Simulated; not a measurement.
**CH₅ (doublet): SPW92, PBE, r2SCAN, PBE0, B3LYP, BHLYP, wB97M-V, B2PLYP, RPA-PBE over a scan of the distance C1–H5 along a hydrogen transfer, 6-31G**

Aim: run CH₅ (doublet) with these functionals over a scan of the distance C1–H5 along a hydrogen transfer, and hold them against the top wave-function level at the same points.

The runs use an electronic-structure code, Gaussian basis; 6-31G, all electrons in the functionals, frozen cores in the correlation of double hybrids and RPA.

Plan: SPW92, PBE, r2SCAN, PBE0, B3LYP, BHLYP, wB97M-V, B2PLYP, RPA-PBE, at 1.013 Å; 1.090 Å; 1.130 Å; 1.169 Å; 1.209 Å; 1.249 Å; 1.289 Å; 1.329 Å; 1.369 Å (not every functional at every point).

10 further runs of the same task are left out: 10 set aside as unsound or not needed.

### 1 What is computed

The geometry derives from fragments relaxed apart (PBE0/def2-TZVP) and kept rigid, so it is no stationary point. A hydrogen atom is moved between rigid fragments.

6 atoms, charge 0, spin multiplicity 2.

Atoms are counted from 1 here; the program's logs count them from 0.

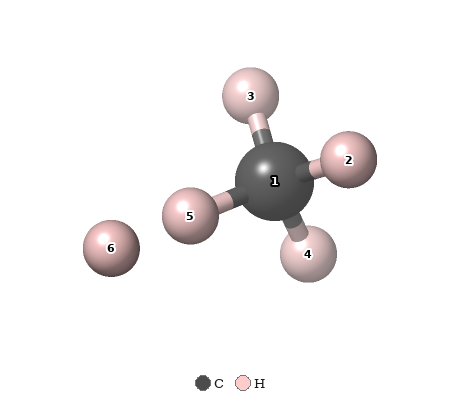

The structure; carbon dark grey, hydrogen pink; atoms are numbered from 1 in the order of the file.

No dispersion term is added; wB97M-V holds VV10 nonlocal correlation. B3LYP takes the VWN-RPA correlation.

The geometry shown and the zero of energy belong to the point 1.090 Å. The yardstick, FCI, and other wave-function levels (R restricted, U unrestricted, valence and pair active spaces) come from earlier runs.

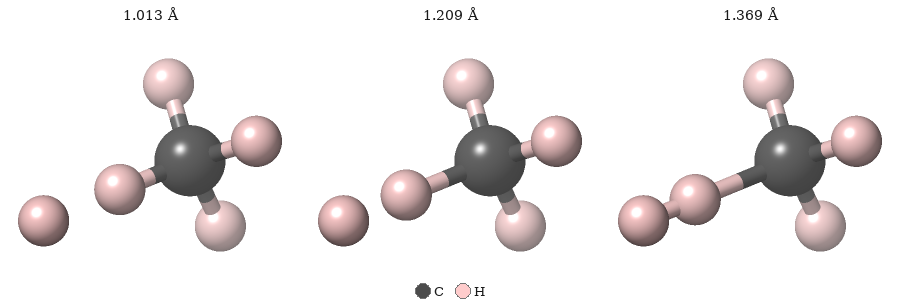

Three points of the scan; sticks are drawn by distance.

### 2 SPW92, 1.090 Å

File in.yaml:

```yaml
crystal:
  periodic: [false, false, false]
  atoms:
    - {symbol: C, position_ang: [-0.124970, 0.000000, 0.000000]}
    - {symbol: H, position_ang: [-0.488176, 1.027301, 0.000000]}
    - {symbol: H, position_ang: [-0.488176, -0.513650, 0.889668]}
    - {symbol: H, position_ang: [-0.488176, -0.513650, -0.889669]}
    - {symbol: H, position_ang: [0.964647, 0.000000, 0.000000]}
    - {symbol: H, position_ang: [1.989030, 0.000000, 0.000000]}
basis:
  gaussian: {orbitals: 6-31G}
magnetization: {spin_polarized: true, initial_magnetization: 1}
hamiltonian: {xc: {name: SPW92}}
```

Started as:

```
> dft run in.yaml --threads 1 --pin off --events-out ev --progress --plain --max-ram 2393MiB
```

What it wrote (excerpt; [...] marks lines left out):

```text
Functional definition: SPW92
  name "SPW92"
  cite "Dirac, Proc. Camb. Phil. Soc. 26, 376 (1930) doi:10.1017/S0305004100016108"
  cite "Slater, Phys. Rev. 81, 385 (1951) doi:10.1103/PhysRev.81.385"
  cite "Perdew & Wang, Phys. Rev. B 45, 13244 (1992) doi:10.1103/PhysRevB.45.13244"
[...]
287 factors; integrals over basis functions are off by at most 4.4e-4 eV
[...]
mean field -1103.50894955 eV, -40.5532059106 hartree, gradient 3.1e-5 eV, S^2 0.751106; 0 other end points of the search recorded, 0 dependent functions left out
reference -1103.50896638 eV, -40.5532065294 hartree; 6, 5 occupied and 13, 14 virtual orbitals, 287 factors
Total energy: -1103.50896638 eV, -40.5532065294 hartree
```

It took 0.27 s on 1 thread of Arm Neoverse V1, shared host.

From the report: ⟨S²⟩ of the determinant 0.751 (pure doublet: 0.75).

### 3 SPW92, 1.130 Å

File in.yaml:

```yaml
crystal:
  periodic: [false, false, false]
  atoms:
    - {symbol: C, position_ang: [-0.127357, 0.000000, 0.000000]}
    - {symbol: H, position_ang: [-0.490563, 1.027301, 0.000000]}
    - {symbol: H, position_ang: [-0.490563, -0.513650, 0.889668]}
    - {symbol: H, position_ang: [-0.490563, -0.513650, -0.889669]}
    - {symbol: H, position_ang: [1.002643, 0.000000, 0.000000]}
    - {symbol: H, position_ang: [1.986643, 0.000000, 0.000000]}
basis:
  gaussian: {orbitals: 6-31G}
magnetization: {spin_polarized: true, initial_magnetization: 1}
hamiltonian: {xc: {name: SPW92}}
```

Same command.

What it wrote (excerpt; [...] marks lines left out):

```text
Functional definition: SPW92
  name "SPW92"
  cite "Dirac, Proc. Camb. Phil. Soc. 26, 376 (1930) doi:10.1017/S0305004100016108"
  cite "Slater, Phys. Rev. 81, 385 (1951) doi:10.1103/PhysRev.81.385"
  cite "Perdew & Wang, Phys. Rev. B 45, 13244 (1992) doi:10.1103/PhysRevB.45.13244"
[...]
287 factors; integrals over basis functions are off by at most 4.8e-4 eV
[...]
mean field -1103.53347970 eV, -40.5541073771 hartree, gradient 3.6e-5 eV, S^2 0.751299; 0 other end points of the search recorded, 0 dependent functions left out
reference -1103.53349656 eV, -40.5541079965 hartree; 6, 5 occupied and 13, 14 virtual orbitals, 287 factors
Total energy: -1103.53349656 eV, -40.5541079965 hartree
```

Run time: 0.27 s. Hardware: 1 thread of Arm Neoverse V1, shared host.

From the report: ⟨S²⟩ of the determinant 0.751 (pure doublet: 0.75).

From 1.090 Å: -24.5 meV.

### 4 SPW92, 1.169 Å

File in.yaml:

```yaml
crystal:
  periodic: [false, false, false]
  atoms:
    - {symbol: C, position_ang: [-0.129663, 0.000000, 0.000000]}
    - {symbol: H, position_ang: [-0.492868, 1.027301, 0.000000]}
    - {symbol: H, position_ang: [-0.492868, -0.513650, 0.889668]}
    - {symbol: H, position_ang: [-0.492868, -0.513650, -0.889669]}
    - {symbol: H, position_ang: [1.039337, 0.000000, 0.000000]}
    - {symbol: H, position_ang: [1.984337, 0.000000, 0.000000]}
basis:
  gaussian: {orbitals: 6-31G}
magnetization: {spin_polarized: true, initial_magnetization: 1}
hamiltonian: {xc: {name: SPW92}}
```

The command is unchanged.

What it wrote (excerpt; [...] marks lines left out):

```text
Functional definition: SPW92
  name "SPW92"
  cite "Dirac, Proc. Camb. Phil. Soc. 26, 376 (1930) doi:10.1017/S0305004100016108"
  cite "Slater, Phys. Rev. 81, 385 (1951) doi:10.1103/PhysRev.81.385"
  cite "Perdew & Wang, Phys. Rev. B 45, 13244 (1992) doi:10.1103/PhysRevB.45.13244"
[...]
287 factors; integrals over basis functions are off by at most 5.2e-4 eV
[...]
mean field -1103.52342236 eV, -40.5537377766 hartree, gradient 4.0e-5 eV, S^2 0.751493; 0 other end points of the search recorded, 0 dependent functions left out
reference -1103.52343923 eV, -40.5537383968 hartree; 6, 5 occupied and 13, 14 virtual orbitals, 287 factors
Total energy: -1103.52343923 eV, -40.5537383968 hartree
```

Run time: 0.27 s. Hardware: 1 thread of Arm Neoverse V1, shared host.

From the report: ⟨S²⟩ of the determinant 0.751 (pure doublet: 0.75).

From 1.090 Å: -14.5 meV.

### 5 PBE, 1.090 Å

File in.yaml:

```yaml
crystal:
  periodic: [false, false, false]
  atoms:
    - {symbol: C, position_ang: [-0.124970, 0.000000, 0.000000]}
    - {symbol: H, position_ang: [-0.488176, 1.027301, 0.000000]}
    - {symbol: H, position_ang: [-0.488176, -0.513650, 0.889668]}
    - {symbol: H, position_ang: [-0.488176, -0.513650, -0.889669]}
    - {symbol: H, position_ang: [0.964647, 0.000000, 0.000000]}
    - {symbol: H, position_ang: [1.989030, 0.000000, 0.000000]}
basis:
  gaussian: {orbitals: 6-31G}
magnetization: {spin_polarized: true, initial_magnetization: 1}
hamiltonian: {xc: {name: PBE}}
output: {orbitals: {seedname: orbitals}}
```

Launched as before.

What it wrote (excerpt; [...] marks lines left out):

```text
Functional definition: PBE
  name "PBE"
  cite "Perdew, Burke & Ernzerhof, Phys. Rev. Lett. 77, 3865 (1996) doi:10.1103/PhysRevLett.77.3865"
  parent pbe
[...]
287 factors; integrals over basis functions are off by at most 4.4e-4 eV
[...]
mean field -1113.41327254 eV, -40.9171830673 hartree, gradient 6.1e-5 eV, S^2 0.752105; 0 other end points of the search recorded, 0 dependent functions left out
reference -1113.41329217 eV, -40.9171837885 hartree; 6, 5 occupied and 13, 14 virtual orbitals, 287 factors
Total energy: -1113.41329217 eV, -40.9171837885 hartree
```

It took 0.45 s on 1 thread of Arm Neoverse V1, shared host.

From the report: ⟨S²⟩ of the determinant 0.752 (pure doublet: 0.75).

### 6 PBE, 1.130 Å

File in.yaml:

```yaml
crystal:
  periodic: [false, false, false]
  atoms:
    - {symbol: C, position_ang: [-0.127357, 0.000000, 0.000000]}
    - {symbol: H, position_ang: [-0.490563, 1.027301, 0.000000]}
    - {symbol: H, position_ang: [-0.490563, -0.513650, 0.889668]}
    - {symbol: H, position_ang: [-0.490563, -0.513650, -0.889669]}
    - {symbol: H, position_ang: [1.002643, 0.000000, 0.000000]}
    - {symbol: H, position_ang: [1.986643, 0.000000, 0.000000]}
basis:
  gaussian: {orbitals: 6-31G}
magnetization: {spin_polarized: true, initial_magnetization: 1}
hamiltonian: {xc: {name: PBE}}
output: {orbitals: {seedname: orbitals}}
```

The command is unchanged.

What it wrote (excerpt; [...] marks lines left out):

```text
Functional definition: PBE
  name "PBE"
  cite "Perdew, Burke & Ernzerhof, Phys. Rev. Lett. 77, 3865 (1996) doi:10.1103/PhysRevLett.77.3865"
  parent pbe
[...]
287 factors; integrals over basis functions are off by at most 4.8e-4 eV
[...]
mean field -1113.43603010 eV, -40.9180193922 hartree, gradient 6.6e-5 eV, S^2 0.752514; 0 other end points of the search recorded, 0 dependent functions left out
reference -1113.43604967 eV, -40.9180201113 hartree; 6, 5 occupied and 13, 14 virtual orbitals, 287 factors
Total energy: -1113.43604967 eV, -40.9180201113 hartree
```

Run time: 0.45 s. Hardware: 1 thread of Arm Neoverse V1, shared host.

From the report: ⟨S²⟩ of the determinant 0.753 (pure doublet: 0.75).

From 1.090 Å: -22.8 meV.

### 7 PBE, 1.169 Å

File in.yaml:

```yaml
crystal:
  periodic: [false, false, false]
  atoms:
    - {symbol: C, position_ang: [-0.129663, 0.000000, 0.000000]}
    - {symbol: H, position_ang: [-0.492868, 1.027301, 0.000000]}
    - {symbol: H, position_ang: [-0.492868, -0.513650, 0.889668]}
    - {symbol: H, position_ang: [-0.492868, -0.513650, -0.889669]}
    - {symbol: H, position_ang: [1.039337, 0.000000, 0.000000]}
    - {symbol: H, position_ang: [1.984337, 0.000000, 0.000000]}
basis:
  gaussian: {orbitals: 6-31G}
magnetization: {spin_polarized: true, initial_magnetization: 1}
hamiltonian: {xc: {name: PBE}}
output: {orbitals: {seedname: orbitals}}
```

Same command.

What it wrote (excerpt; [...] marks lines left out):

```text
Functional definition: PBE
  name "PBE"
  cite "Perdew, Burke & Ernzerhof, Phys. Rev. Lett. 77, 3865 (1996) doi:10.1103/PhysRevLett.77.3865"
  parent pbe
[...]
287 factors; integrals over basis functions are off by at most 5.2e-4 eV
[...]
mean field -1113.42775040 eV, -40.9177151186 hartree, gradient 1.6e-5 eV, S^2 0.752917; 0 other end points of the search recorded, 0 dependent functions left out
reference -1113.42776990 eV, -40.9177158354 hartree; 6, 5 occupied and 13, 14 virtual orbitals, 287 factors
Total energy: -1113.42776990 eV, -40.9177158354 hartree
```

Wall time 0.45 s (1 thread of Arm Neoverse V1, shared host).

From the report: ⟨S²⟩ of the determinant 0.753 (pure doublet: 0.75).

From 1.090 Å: -14.5 meV.

### 8 r2SCAN, 1.090 Å

File in.yaml:

```yaml
crystal:
  periodic: [false, false, false]
  atoms:
    - {symbol: C, position_ang: [-0.124970, 0.000000, 0.000000]}
    - {symbol: H, position_ang: [-0.488176, 1.027301, 0.000000]}
    - {symbol: H, position_ang: [-0.488176, -0.513650, 0.889668]}
    - {symbol: H, position_ang: [-0.488176, -0.513650, -0.889669]}
    - {symbol: H, position_ang: [0.964647, 0.000000, 0.000000]}
    - {symbol: H, position_ang: [1.989030, 0.000000, 0.000000]}
basis:
  gaussian: {orbitals: 6-31G}
magnetization: {spin_polarized: true, initial_magnetization: 1}
hamiltonian: {xc: {name: r2SCAN}}
```

Launched as before.

What it wrote (excerpt; [...] marks lines left out):

```text
Functional definition: r2SCAN
  name "r2SCAN"
  cite "Furness, Kaplan, Ning, Perdew & Sun, J. Phys. Chem. Lett. 11, 8208 (2020) doi:10.1021/acs.jpclett.0c02405"
  cite "Furness, Kaplan, Ning, Perdew & Sun, J. Phys. Chem. Lett. 11, 9248 (2020) doi:10.1021/acs.jpclett.0c03077"
  parent r2scan
[...]
287 factors; integrals over basis functions are off by at most 4.4e-4 eV
[...]
mean field -1114.45761359 eV, -40.9555618929 hartree, gradient 7.6e-5 eV, S^2 0.754199; 0 other end points of the search recorded, 0 dependent functions left out
reference -1114.45761926 eV, -40.9555621013 hartree; 6, 5 occupied and 13, 14 virtual orbitals, 287 factors
Total energy: -1114.45761926 eV, -40.9555621013 hartree
```

Run time: 1 s. Hardware: 1 thread of Arm Neoverse V1, shared host.

From the report: ⟨S²⟩ of the determinant 0.754 (pure doublet: 0.75).

### 9 r2SCAN, 1.130 Å

File in.yaml:

```yaml
crystal:
  periodic: [false, false, false]
  atoms:
    - {symbol: C, position_ang: [-0.127357, 0.000000, 0.000000]}
    - {symbol: H, position_ang: [-0.490563, 1.027301, 0.000000]}
    - {symbol: H, position_ang: [-0.490563, -0.513650, 0.889668]}
    - {symbol: H, position_ang: [-0.490563, -0.513650, -0.889669]}
    - {symbol: H, position_ang: [1.002643, 0.000000, 0.000000]}
    - {symbol: H, position_ang: [1.986643, 0.000000, 0.000000]}
basis:
  gaussian: {orbitals: 6-31G}
magnetization: {spin_polarized: true, initial_magnetization: 1}
hamiltonian: {xc: {name: r2SCAN}}
output: {forces: true}
```

Launched as before.

What it wrote:

```text
Functional definition: r2SCAN
  name "r2SCAN"
  cite "Furness, Kaplan, Ning, Perdew & Sun, J. Phys. Chem. Lett. 11, 8208 (2020) doi:10.1021/acs.jpclett.0c02405"
  cite "Furness, Kaplan, Ning, Perdew & Sun, J. Phys. Chem. Lett. 11, 9248 (2020) doi:10.1021/acs.jpclett.0c03077"
  parent r2scan
  parameter k0 = 0.174
  parameter k1 = 0.065
  parameter a1 = 4.9479
  exchange = r2scan_x(k0 = k0, k1 = k1, a1 = a1)
  correlation = r2scan_c
287 factors; integrals over basis functions are off by at most 4.8e-4 eV
mean field evaluation 1: about -1110.7963 eV, gradient 2.7e1 eV
mean field evaluation 2: about -1108.4062 eV, gradient 3.3e1 eV
mean field evaluation 4: about -1114.4784 eV, gradient 2.1e-1 eV
mean field evaluation 8: about -1114.4701 eV, gradient 2.9e-3 eV
mean field -1114.47012293 eV, -40.9560216027 hartree, gradient 8.4e-5 eV, S^2 0.755075; 0 other end points of the search recorded, 0 dependent functions left out
the calculation of the forces begins
reference -1114.47012857 eV, -40.9560218101 hartree; 6, 5 occupied and 13, 14 virtual orbitals, 287 factors
Total energy: -1114.47012857 eV, -40.9560218101 hartree
Atom 0 at    -0.127357     0.000000     0.000000 Å, force    -2.137996     0.000025     0.000000 eV/Å
Atom 1 at    -0.490563     1.027301     0.000000 Å, force     0.158335     0.195165    -0.000000 eV/Å
Atom 2 at    -0.490563    -0.513650     0.889668 Å, force     0.158326    -0.097593     0.169045 eV/Å
Atom 3 at    -0.490563    -0.513650    -0.889669 Å, force     0.158326    -0.097593    -0.169045 eV/Å
Atom 4 at     1.002643     0.000000     0.000000 Å, force    -0.111882    -0.000012    -0.000000 eV/Å
Atom 5 at     1.986643     0.000000     0.000000 Å, force     1.774892     0.000008     0.000000 eV/Å
Dipole moment:    -0.144462     0.000000     0.000000 e Å
```

Run time: 1.2 s. Hardware: 1 thread of Arm Neoverse V1, shared host.

From the report: ⟨S²⟩ of the determinant 0.755 (pure doublet: 0.75).

From 1.090 Å: -12.5 meV.

### 10 r2SCAN, 1.169 Å

File in.yaml:

```yaml
crystal:
  periodic: [false, false, false]
  atoms:
    - {symbol: C, position_ang: [-0.129663, 0.000000, 0.000000]}
    - {symbol: H, position_ang: [-0.492868, 1.027301, 0.000000]}
    - {symbol: H, position_ang: [-0.492868, -0.513650, 0.889668]}
    - {symbol: H, position_ang: [-0.492868, -0.513650, -0.889669]}
    - {symbol: H, position_ang: [1.039337, 0.000000, 0.000000]}
    - {symbol: H, position_ang: [1.984337, 0.000000, 0.000000]}
basis:
  gaussian: {orbitals: 6-31G}
magnetization: {spin_polarized: true, initial_magnetization: 1}
hamiltonian: {xc: {name: r2SCAN}}
```

Same command.

What it wrote (excerpt; [...] marks lines left out):

```text
Functional definition: r2SCAN
  name "r2SCAN"
  cite "Furness, Kaplan, Ning, Perdew & Sun, J. Phys. Chem. Lett. 11, 8208 (2020) doi:10.1021/acs.jpclett.0c02405"
  cite "Furness, Kaplan, Ning, Perdew & Sun, J. Phys. Chem. Lett. 11, 9248 (2020) doi:10.1021/acs.jpclett.0c03077"
  parent r2scan
[...]
287 factors; integrals over basis functions are off by at most 5.2e-4 eV
[...]
mean field -1114.45356795 eV, -40.9554132183 hartree, gradient 8.7e-6 eV, S^2 0.755965; 0 other end points of the search recorded, 0 dependent functions left out
reference -1114.45357355 eV, -40.9554134243 hartree; 6, 5 occupied and 13, 14 virtual orbitals, 287 factors
Total energy: -1114.45357355 eV, -40.9554134243 hartree
```

It took 1.1 s on 1 thread of Arm Neoverse V1, shared host.

From the report: ⟨S²⟩ of the determinant 0.756 (pure doublet: 0.75).

From 1.090 Å: +4.0 meV.

### 11 PBE0, 1.090 Å

File in.yaml:

```yaml
crystal:
  periodic: [false, false, false]
  atoms:
    - {symbol: C, position_ang: [-0.124970, 0.000000, 0.000000]}
    - {symbol: H, position_ang: [-0.488176, 1.027301, 0.000000]}
    - {symbol: H, position_ang: [-0.488176, -0.513650, 0.889668]}
    - {symbol: H, position_ang: [-0.488176, -0.513650, -0.889669]}
    - {symbol: H, position_ang: [0.964647, 0.000000, 0.000000]}
    - {symbol: H, position_ang: [1.989030, 0.000000, 0.000000]}
basis:
  gaussian: {orbitals: 6-31G}
magnetization: {spin_polarized: true, initial_magnetization: 1}
hamiltonian: {xc: {name: PBE0}}
output: {orbitals: {seedname: orbitals}}
```

The command is unchanged.

What it wrote (excerpt; [...] marks lines left out):

```text
Functional definition: PBE0
  name "PBE0"
  cite "Adamo & Barone, J. Chem. Phys. 110, 6158 (1999) doi:10.1063/1.478522"
  cite "Perdew, Burke & Ernzerhof, Phys. Rev. Lett. 77, 3865 (1996) doi:10.1103/PhysRevLett.77.3865"
  parent pbe
[...]
287 factors; integrals over basis functions are off by at most 4.4e-4 eV
[...]
mean field -1113.69625251 eV, -40.9275823891 hartree, gradient 1.2e-5 eV, S^2 0.753623; 0 other end points of the search recorded, 0 dependent functions left out
reference -1113.69626723 eV, -40.9275829304 hartree; 6, 5 occupied and 13, 14 virtual orbitals, 287 factors
Total energy: -1113.69626723 eV, -40.9275829304 hartree
```

It took 0.45 s on 1 thread of Arm Neoverse V1, shared host.

From the report: ⟨S²⟩ of the determinant 0.754 (pure doublet: 0.75).

### 12 PBE0, 1.130 Å

File in.yaml:

```yaml
crystal:
  periodic: [false, false, false]
  atoms:
    - {symbol: C, position_ang: [-0.127357, 0.000000, 0.000000]}
    - {symbol: H, position_ang: [-0.490563, 1.027301, 0.000000]}
    - {symbol: H, position_ang: [-0.490563, -0.513650, 0.889668]}
    - {symbol: H, position_ang: [-0.490563, -0.513650, -0.889669]}
    - {symbol: H, position_ang: [1.002643, 0.000000, 0.000000]}
    - {symbol: H, position_ang: [1.986643, 0.000000, 0.000000]}
basis:
  gaussian: {orbitals: 6-31G}
magnetization: {spin_polarized: true, initial_magnetization: 1}
hamiltonian: {xc: {name: PBE0}}
output: {forces: true, orbitals: {seedname: orbitals}}
```

Same command.

What it wrote:

```text
Functional definition: PBE0
  name "PBE0"
  cite "Adamo & Barone, J. Chem. Phys. 110, 6158 (1999) doi:10.1063/1.478522"
  cite "Perdew, Burke & Ernzerhof, Phys. Rev. Lett. 77, 3865 (1996) doi:10.1103/PhysRevLett.77.3865"
  parent pbe
  parameter a = 0.25
  parameter kappa = 0.804
  parameter beta = 0.06672455060314922
  exchange = (1 - a)*pbe_x(kappa = kappa, mu = beta*pi^2/3) + a*exact_x
  correlation = pbe_c(beta = beta)
287 factors; integrals over basis functions are off by at most 4.8e-4 eV
mean field evaluation 1: about -1111.0411 eV, gradient 2.3e1 eV
mean field evaluation 2: about -1110.5461 eV, gradient 2.4e1 eV
mean field evaluation 4: about -1113.7137 eV, gradient 1.3e-1 eV
mean field evaluation 8: about -1113.7040 eV, gradient 1.6e-3 eV
mean field -1113.70396827 eV, -40.9278659382 hartree, gradient 2.9e-5 eV, S^2 0.754472; 0 other end points of the search recorded, 0 dependent functions left out
the calculation of the forces begins
reference -1113.70398296 eV, -40.9278664781 hartree; 6, 5 occupied and 13, 14 virtual orbitals, 287 factors
Total energy: -1113.70398296 eV, -40.9278664781 hartree
Atom 0 at    -0.127357     0.000000     0.000000 Å, force    -2.050716     0.000034     0.000000 eV/Å
Atom 1 at    -0.490563     1.027301     0.000000 Å, force     0.159687     0.164213    -0.000000 eV/Å
Atom 2 at    -0.490563    -0.513650     0.889668 Å, force     0.159676    -0.082122     0.142232 eV/Å
Atom 3 at    -0.490563    -0.513650    -0.889669 Å, force     0.159676    -0.082122    -0.142232 eV/Å
Atom 4 at     1.002643     0.000000     0.000000 Å, force    -0.222879    -0.000008    -0.000000 eV/Å
Atom 5 at     1.986643     0.000000     0.000000 Å, force     1.794556     0.000004    -0.000000 eV/Å
Dipole moment:    -0.141466     0.000000     0.000000 e Å
```

It took 0.57 s on 1 thread of Arm Neoverse V1, shared host.

From the report: ⟨S²⟩ of the determinant 0.754 (pure doublet: 0.75).

From 1.090 Å: -7.7 meV.

(Continued in part 2 of 3.)
